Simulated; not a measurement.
## Run report: Ti$_{4}$O, single-point calculation

The run: single-point calculation of Ti$_{4}$O (slab, 5 atoms in the cell). Method and program: DFT, LDA, plane waves, PAW, Ueff = 3 eV on Ti d, no spin polarisation.

The structure derives from an entry of the Crystallography Open Database. Figures and captions count atoms from 1; the log counts them from 0 in places.

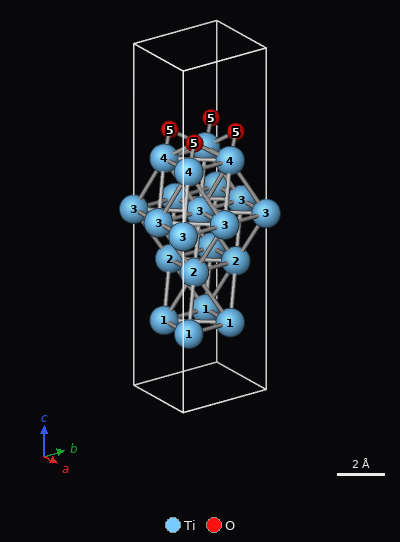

**Figure 1.** The structure as given in the input (ball-and-stick view of the 2 × 2 repeat of the cell, with the vacuum cut short, seen slightly off an axis; atoms are numbered from 1 in the order of the input).

### Results in brief

```json
{"quantity": "outcome", "value": "converged"}
{"quantity": "electrons treated", "value": "54"}
{"quantity": "free energy", "value": "−10344.9675 eV"}
{"quantity": "Fermi energy", "value": "2.402 eV"}
{"quantity": "gap on the k-point mesh", "value": "none (metallic)"}
{"quantity": "largest force (length of the vector)", "value": "0.421 eV/Å"}
{"quantity": "hardware", "value": "1 thread of Intel Xeon @ 2.50GHz (Skylake/Cascade Lake), 189 GiB of memory available, shared host"}
{"quantity": "wall time", "value": "42 s"}
{"quantity": "peak memory", "value": "0.43 GiB"}
```

### Remarks

Settings chosen away from the usual ones: kpoints.mp_grid.grid set to [10, 10, 1] (from [12, 12, 1]); hamiltonian.xc set to lda (from pbesol); hamiltonian.hubbard set to {"sites": [{"species": "Ti", "l": "d", "u_eff": 3.0}], "double_counting": "fll"}; basis.ecutwfc removed. These settings are looser than, or depart from, a standard set-up, so the numbers are not reference values for this system.

### The input
```yaml
crystal:
  lattice:
    - [2.8679135956, 0.0, 0.0]
    - [-1.4339567978, 2.4836860297, 0.0]
    - [0.0, 0.0, 26.0249249357]
  atoms:
    - { symbol: Ti, position: [0.6666666667, 0.3333333333, 0.3266099719] }
    - { symbol: Ti, position: [0.3333333333, 0.6666666667, 0.4165868556] }
    - { symbol: Ti, position: [0.0, 0.0, 0.5057288986] }
    - { symbol: Ti, position: [0.6666666667, 0.3333333333, 0.6003799191] }
    - { symbol: O, position: [0.3333333333, 0.6666666667, 0.6348564679] }
kpoints:
  mp_grid: { grid: [10, 10, 1] }
hamiltonian:
  xc: lda
  hubbard: { sites: [{ species: Ti, l: d, u_eff: 3.0 }], double_counting: fll }
scf:
  occupations: { method: gaussian, width: 0.1 }
output:
  forces: true
  eigenvalues: true
efield:
  axis: 3
  dipole_correction: true
  ramp_width: 0.04
```

Run as:
```bash
dft run input.yaml --threads 1 --pin off --max-ram 2560MiB --backend cpu --events-out ev --progress --plain --runs-dir out
```

### The program's output
```
Ti: projections on atomic orbitals take those of the free atom [Ne] 3s2 3p6 3d2 4s2, of charge +0.00 (hamiltonian.pseudopotentials.projection_atoms); the dataset's partial waves leave at most 4.1e-7 of an orbital's norm unspanned inside its sphere
O: projections on atomic orbitals take those of the free atom [He] 2s2 2p4, of charge +0.00 (hamiltonian.pseudopotentials.projection_atoms); the dataset's partial waves leave at most 1.9e-8 of an orbital's norm unspanned inside its sphere
Engine: dft, x86_64-unknown-linux-gnu
Pseudopotentials: kind: paw
Pseudopotential: Ti, paw, valence charge 12, recommended cutoff 420 eV (normal), Ti.paw
Pseudopotential: O, paw, valence charge 6, recommended cutoff 420 eV (normal), O.paw
Functional definition: SPW92
  exchange = slater_x
  correlation = pw_c
Crystal: 5 atoms, lattice volume = 185.375 Å³
Basis set: ecut = 420 eV, 3639 PW (Γ)
Bands: 33, of which v1, the nominal top of the filled ones, is band 27 counted from 1 (26 counted from 0)
Symmetry: 6 space group operations
Space group: P3m1 (ITA 156), of the structure as read, at distance tolerance 5.7e-5 Å
k-points: 14 of 100 (time reversal used)
Non-local potential: Ti, projectors of the file, l = 0: 3, l = 1: 2, l = 2: 3, l = 3: 1
Non-local potential: O, projectors of the file, l = 0: 2, l = 1: 2, l = 2: 1
PAW form: soft (Blöchl's): semilocal exchange-correlation on the pseudo side does not see the compensation charge
PAW frozen core: Ti, regenerated for the run's functional, and the local potential with it (the file was generated under x = pbe(κ = 0.804, μ = 0.2195149727645171), c = pbe(β = 0.06672455060314922))
PAW frozen core: O, regenerated for the run's functional, and the local potential with it (the file was generated under x = pbe(κ = 0.804, μ = 0.2195149727645171), c = pbe(β = 0.06672455060314922))
PAW one-centre angular grid: Ti, 590 points (default); XC on 64 Gauss nodes
PAW one-centre angular grid: O, 110 points (default); XC on 64 Gauss nodes
Initial density: superposition of atomic densities (neutral atoms: chi_scale 0, normalization atom)
Initial wavefunctions: pseudopotential atomic-orbital guess
Functional: x = slater, c = lda
SCF iter   1: F=—  HF=-10349.212597 eV  |F-HF|=—  |Δ(HF+E_count)|=         —  Δρ=8.33e-2  dr2=6.51e1  ethr=3.10e-3  p=-0.000 e·Å  D=-1.50e-6 V/Å  ΔV_dip=0.00 eV  dr2_dipole=1.58e1  V_vac-E_F(+/−)=8.07/8.07 eV  ⟨swp⟩=8.9  Hψ=2396  notcnv=0
efield: sawtooth ramp at fractional position 0.9607 (placed from the atoms, in the widest stretch of the axis that holds none; the zero of the levels goes with the place), width 0.0400; the density the first Hamiltonian is built on has a dipole p = -0.000 e·Å; the dipole correction subtracts the counter field D = -1.50e-6 V/Å, which shifts the + side's vacuum level by +0.00 eV against the − side's; the planar-averaged density in the ramp window peaks in size at 3.8e-6 e/Å³
preconditioner: auto → LDOS  [metal: Δε(μ)=0.081 eV  Ē_g=4.759 eV  σ=0.100 eV  W_gap=0.43  n_scr=18 (ndim 8)  ℏωp=12.2 eV  f_vac=0.547  D(μ)=4.64/eV (n_scr^D=16)  β→1.0]
SCF iter   2: F=—  HF=-10351.849531 eV  |F-HF|=—  |Δ(HF+E_count)|=    2.64e0  Δρ=1.62e-1  dr2=3.06e2  ethr=3.10e-3  p=-0.186 e·Å  D=-1.82e-1 V/Å  ΔV_dip=4.73 eV  dr2_dipole=1.24e2  V_vac-E_F(+/−)=6.23/1.50 eV  ⟨swp⟩=7.6  Hψ=1734  notcnv=0  defer=15  recentre
SCF iter   3: F=—  HF=-10345.819788 eV  |F-HF|=—  |Δ(HF+E_count)|=    6.03e0  Δρ=3.65e-2  dr2=2.60e1  ethr=3.10e-3  p=-0.004 e·Å  D=-4.12e-3 V/Å  ΔV_dip=0.11 eV  dr2_dipole=8.01e0  V_vac-E_F(+/−)=6.16/6.05 eV  ⟨swp⟩=6.0  Hψ=1548  notcnv=0  defer=7
SCF iter   4: F=—  HF=-10345.054393 eV  |F-HF|=—  |Δ(HF+E_count)|=   7.65e-1  Δρ=1.76e-2  dr2=2.73e0  ethr=3.10e-3  p=-0.047 e·Å  D=-4.56e-2 V/Å  ΔV_dip=1.19 eV  dr2_dipole=8.98e-1  V_vac-E_F(+/−)=5.42/4.23 eV  ⟨swp⟩=3.6  Hψ=859  notcnv=0  defer=7
SCF iter   5: F=—  HF=-10344.984933 eV  |F-HF|=—  |Δ(HF+E_count)|=   6.95e-2  Δρ=1.05e-2  dr2=3.26e0  ethr=3.10e-3  p=-0.048 e·Å  D=-4.72e-2 V/Å  ΔV_dip=1.23 eV  dr2_dipole=1.34e0  V_vac-E_F(+/−)=5.40/4.17 eV  ⟨swp⟩=2.1  Hψ=751  notcnv=0  defer=8
SCF iter   6: F=—  HF=-10344.981201 eV  |F-HF|=—  |Δ(HF+E_count)|=   3.73e-3  Δρ=8.01e-3  dr2=2.17e0  ethr=3.10e-3  p=-0.024 e·Å  D=-2.39e-2 V/Å  ΔV_dip=0.62 eV  dr2_dipole=7.66e-1  V_vac-E_F(+/−)=5.43/4.81 eV  ⟨swp⟩=3.4  Hψ=566  notcnv=0  defer=9
SCF iter   7: F=—  HF=-10344.981335 eV  |F-HF|=—  |Δ(HF+E_count)|=   1.34e-4  Δρ=6.61e-3  dr2=1.34e0  ethr=3.10e-3  p=-0.024 e·Å  D=-2.39e-2 V/Å  ΔV_dip=0.62 eV  dr2_dipole=4.55e-1  V_vac-E_F(+/−)=5.35/4.73 eV  ⟨swp⟩=2.0  Hψ=571  notcnv=0  defer=9
SCF iter   8: F=—  HF=-10344.971210 eV  |F-HF|=—  |Δ(HF+E_count)|=   1.01e-2  Δρ=2.72e-3  dr2=1.08e-1  ethr=2.48e-3  p=-0.029 e·Å  D=-2.79e-2 V/Å  ΔV_dip=0.73 eV  dr2_dipole=3.89e-2  V_vac-E_F(+/−)=5.38/4.65 eV  ⟨swp⟩=2.3  Hψ=494  notcnv=0  defer=9
SCF iter   9: F=—  HF=-10344.967884 eV  |F-HF|=—  |Δ(HF+E_count)|=   3.33e-3  Δρ=1.51e-3  dr2=2.05e-2  ethr=2.00e-4  p=-0.029 e·Å  D=-2.79e-2 V/Å  ΔV_dip=0.73 eV  dr2_dipole=7.50e-3  V_vac-E_F(+/−)=5.37/4.64 eV  ⟨swp⟩=2.0  Hψ=667  notcnv=0  defer=9
SCF iter  10: F=—  HF=-10344.967618 eV  |F-HF|=—  |Δ(HF+E_count)|=   2.65e-4  Δρ=1.17e-3  dr2=1.39e-2  ethr=3.80e-5  p=-0.031 e·Å  D=-3.05e-2 V/Å  ΔV_dip=0.79 eV  dr2_dipole=1.55e-3  V_vac-E_F(+/−)=5.39/4.59 eV  ⟨swp⟩=1.9  Hψ=527  notcnv=0  defer=9
SCF iter  11: F=—  HF=-10344.967656 eV  |F-HF|=—  |Δ(HF+E_count)|=   3.80e-5  Δρ=8.24e-4  dr2=4.41e-3  ethr=2.57e-5  p=-0.031 e·Å  D=-3.06e-2 V/Å  ΔV_dip=0.80 eV  dr2_dipole=7.11e-4  V_vac-E_F(+/−)=5.39/4.60 eV  ⟨swp⟩=1.1  Hψ=454  notcnv=0  defer=9
SCF iter  12: F=—  HF=-10344.967467 eV  |F-HF|=—  |Δ(HF+E_count)|=   1.89e-4  Δρ=3.84e-4  dr2=3.46e-4  ethr=8.16e-6  p=-0.032 e·Å  D=-3.10e-2 V/Å  ΔV_dip=0.81 eV  dr2_dipole=3.02e-5  V_vac-E_F(+/−)=5.40/4.59 eV  ⟨swp⟩=1.9  Hψ=505  notcnv=0  defer=9
SCF iter  13: F=—  HF=-10344.967513 eV  |F-HF|=—  |Δ(HF+E_count)|=   4.65e-5  Δρ=2.81e-4  dr2=3.94e-4  ethr=6.41e-7  p=-0.032 e·Å  D=-3.12e-2 V/Å  ΔV_dip=0.81 eV  dr2_dipole=4.69e-5  V_vac-E_F(+/−)=5.40/4.58 eV  ⟨swp⟩=2.3  Hψ=649  notcnv=0  defer=9
SCF iter  14: F=—  HF=-10344.967519 eV  |F-HF|=—  |Δ(HF+E_count)|=   5.59e-6  Δρ=1.75e-4  dr2=2.44e-4  ethr=6.41e-7  p=-0.032 e·Å  D=-3.14e-2 V/Å  ΔV_dip=0.82 eV  dr2_dipole=5.32e-5  V_vac-E_F(+/−)=5.39/4.58 eV  ⟨swp⟩=1.9  Hψ=502  notcnv=0  defer=9
SCF iter  15: F=—  HF=-10344.967521 eV  |F-HF|=—  |Δ(HF+E_count)|=   2.12e-6  Δρ=1.35e-4  dr2=8.59e-5  ethr=4.53e-7  p=-0.032 e·Å  D=-3.15e-2 V/Å  ΔV_dip=0.82 eV  dr2_dipole=1.48e-5  V_vac-E_F(+/−)=5.40/4.58 eV  ⟨swp⟩=1.9  Hψ=482  notcnv=0  defer=9
SCF iter  16: F=—  HF=-10344.967547 eV  |F-HF|=—  |Δ(HF+E_count)|=   2.60e-5  Δρ=7.28e-5  dr2=2.92e-5  ethr=1.59e-7  p=-0.032 e·Å  D=-3.14e-2 V/Å  ΔV_dip=0.82 eV  dr2_dipole=5.85e-6  V_vac-E_F(+/−)=5.39/4.58 eV  ⟨swp⟩=2.0  Hψ=622  notcnv=0  defer=9
SCF iter  17: F=—  HF=-10344.967548 eV  |F-HF|=—  |Δ(HF+E_count)|=   6.66e-7  Δρ=3.66e-5  dr2=5.60e-6  ethr=5.40e-8  p=-0.032 e·Å  D=-3.14e-2 V/Å  ΔV_dip=0.82 eV  dr2_dipole=1.71e-7  V_vac-E_F(+/−)=5.39/4.58 eV  ⟨swp⟩=2.0  Hψ=559  notcnv=0  defer=9
SCF iter  18: F=—  HF=-10344.967548 eV  |F-HF|=—  |Δ(HF+E_count)|=   6.08e-7  Δρ=2.11e-5  dr2=1.12e-6  ethr=1.04e-8  p=-0.032 e·Å  D=-3.14e-2 V/Å  ΔV_dip=0.82 eV  dr2_dipole=1.93e-7  V_vac-E_F(+/−)=5.39/4.58 eV  ⟨swp⟩=2.0  Hψ=615  notcnv=0  defer=9
SCF iter  19: F=—  HF=-10344.967549 eV  |F-HF|=—  |Δ(HF+E_count)|=   3.98e-7  Δρ=1.76e-5  dr2=1.37e-6  ethr=2.08e-9  p=-0.032 e·Å  D=-3.15e-2 V/Å  ΔV_dip=0.82 eV  dr2_dipole=5.00e-9  V_vac-E_F(+/−)=5.39/4.58 eV  ⟨swp⟩=2.0  Hψ=622  notcnv=0  defer=9
SCF iter  20: F=—  HF=-10344.967549 eV  |F-HF|=—  |Δ(HF+E_count)|=   7.29e-8  Δρ=9.98e-6  dr2=4.37e-7  ethr=2.08e-9  p=-0.032 e·Å  D=-3.15e-2 V/Å  ΔV_dip=0.82 eV  dr2_dipole=2.38e-8  V_vac-E_F(+/−)=5.39/4.58 eV  ⟨swp⟩=1.9  Hψ=508  notcnv=0  defer=9
SCF iter  21: F=—  HF=-10344.967549 eV  |F-HF|=—  |Δ(HF+E_count)|=   1.24e-8  Δρ=5.18e-6  dr2=2.35e-7  ethr=8.09e-10  p=-0.032 e·Å  D=-3.15e-2 V/Å  ΔV_dip=0.82 eV  dr2_dipole=3.47e-8  V_vac-E_F(+/−)=5.39/4.57 eV  ⟨swp⟩=2.1  Hψ=598  notcnv=0  defer=9
SCF iter  22: F=—  HF=-10344.967549 eV  |F-HF|=—  |Δ(HF+E_count)|=   3.73e-9  Δρ=4.04e-6  dr2=1.17e-7  ethr=4.35e-10  p=-0.032 e·Å  D=-3.15e-2 V/Å  ΔV_dip=0.82 eV  dr2_dipole=5.26e-9  V_vac-E_F(+/−)=5.39/4.57 eV  ⟨swp⟩=1.8  Hψ=510  notcnv=0  defer=9
SCF iter  23: F=-10344.967549 eV  HF=-10344.967549 eV  |F-HF|=7.26e-8  |Δ(HF+E_count)|=   5.33e-9  Δρ=2.58e-6  dr2=6.31e-8  ethr=1.85e-10  p=-0.032 e·Å  D=-3.15e-2 V/Å  ΔV_dip=0.82 eV  dr2_dipole=1.45e-8  V_vac-E_F(+/−)=5.39/4.57 eV  ⟨swp⟩=11.2  Hψ=2023  notcnv=0
SCF 1 converged in 23 iterations: F = -10344.967549 eV  dr2 = 6.31e-8
  greatest PAW one-centre occupation: 0.999 electrons in one spin orbital (limit 2), on the Ti atom at site 3 (counted from 0), in its partial waves of l = 0
```

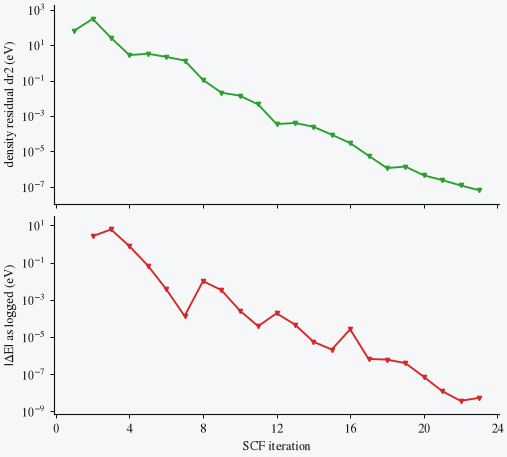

**Figure 2.** Convergence of the self-consistent field: density residual dr2 and size of the energy change against the SCF iteration. The residual comes down, with one marked jump up, by a factor of about 5, at step 2.

```
SCF converged after 23 iterations
Free energy (F): -10344.967549 eV
Harris-Foulkes:  -10344.967549 eV  (|F-HF|=7.26e-8)
Internal energy: -10344.924527 eV  (E = F + TS)
E sigma→0 (E₀):  -10344.946038 eV
Entropy (-TS):   -0.043022 eV (-8.604 meV/atom)
Fermi energy:    2.402096 eV
Dipole field:    D = -0.031664 V/Å  (p = -0.032438 e·Å, saw-weighted, corrected)
Work function:   Φ+ = 5.3962 eV   Φ− = 4.5722 eV
Levels:          The Fermi level and band energies are counted from a zero that moves with the ramp; work functions are not
--- Per-component energies (eV) ---
  E_band       = -1216.066591
  E_kinetic    = 1266.078618
  E_local      = -64338.489818  (includes V_loc(G=0)·N_el)
  E_nonlocal   = 94.265652
  E_hartree    = 31527.924326
  E_xc         = -459.366935
  E_vxc        = -580.070163  (∫ρ·V_xc dr)
  E_hubbard    = 12.069395  (on-site DFT+U / exact-exchange correction)
  E_vhub       = 6.829954  (the Hubbard potential's part of the band-sum identity)
  E_paw        = -4141.375513  (= ΣΔE_a)
  E_vpaw       = -720.549972  (= ΣTr[D̂ρ^β])
  E_aug_tail   = 0.002848  (compensation charges beyond the density's cutoff)
  E_efield     = 0.000514  (sawtooth field / dipole correction)
  E_vefield    = 0.034988  (∫n·V_field dr)
  E_ewald      = 25692.565664
  E_core_change = 1.400723  (= ΣΔE_core)
  E_smearing   = -0.043022  (= −TS)
  E_closure    = -0.000000  (closes the sum)
  Σ components = -10344.967549   (vs F -10344.967549, Δ=0.00e0)
--- Forces (eV/Å), atoms counted from 1 ---
  atom   1  Ti     0.00000000     0.00000000     0.37208721
  atom   2  Ti    -0.00000000     0.00000000    -0.39984838
  atom   3  Ti     0.00000000    -0.00000000    -0.04669746
  atom   4  Ti     0.00000000     0.00000000     0.42050295
  atom   5  O     -0.00000000    -0.00000000    -0.34538202
  max |Σ_I F_I| component: 6.62e-4 eV/Å
--- Band table (eV; the first three rows and the last of 14) ---
  k-point 0: bands = ["-55.0037", "-54.4711", "-54.1481", "-54.0177", "-31.6287", "-31.2738", "-31.2738", "-31.1985", "-30.7870", "-30.6565", "-30.6565", "-30.3957", "-30.3650", "-30.3650", "-30.2780", "-30.2780", "-17.1231", "-4.0723", "-3.4880", "-3.1658", "-3.1658", "-2.2414", "-0.8175", "1.2757", "2.4003", "2.6358", "3.0723", "3.2350", "3.2350", "3.4008", "3.4008", "3.5408", "3.5408"]
  k-point 1: bands = ["-54.9931", "-54.4622", "-54.1381", "-54.0100", "-31.6174", "-31.3499", "-31.2896", "-31.1837", "-30.7896", "-30.7041", "-30.6698", "-30.4409", "-30.3791", "-30.3755", "-30.3305", "-30.2893", "-17.0548", "-3.9075", "-3.4266", "-3.1585", "-3.1134", "-1.9490", "-0.5482", "1.3954", "2.3706", "2.4743", "2.9715", "3.1121", "3.2959", "3.4028", "3.4423", "3.5723", "3.6990"]
  k-point 2: bands = ["-54.9641", "-54.4378", "-54.1112", "-53.9893", "-31.6353", "-31.4967", "-31.3310", "-31.1476", "-30.8834", "-30.7485", "-30.7046", "-30.5763", "-30.4660", "-30.4160", "-30.3775", "-30.3192", "-16.8879", "-3.8847", "-3.3622", "-2.9917", "-2.4097", "-1.2191", "0.1171", "1.4902", "2.0054", "2.2450", "2.6044", "2.7042", "3.0711", "3.3646", "3.7020", "3.7951", "3.9588"]
  k-point 13: bands = ["-54.8727", "-54.3598", "-54.0285", "-53.9258", "-31.9483", "-31.6954", "-31.4238", "-31.1269", "-31.0552", "-31.0147", "-30.8149", "-30.7875", "-30.7149", "-30.6207", "-30.5233", "-30.4064", "-16.4556", "-4.0488", "-2.7459", "-2.3934", "0.9734", "1.0815", "1.2729", "1.5315", "1.6793", "1.8066", "2.0012", "2.1124", "2.3919", "2.5313", "2.9064", "4.4262", "4.4725"]
Occupation matrices written to [file]
```
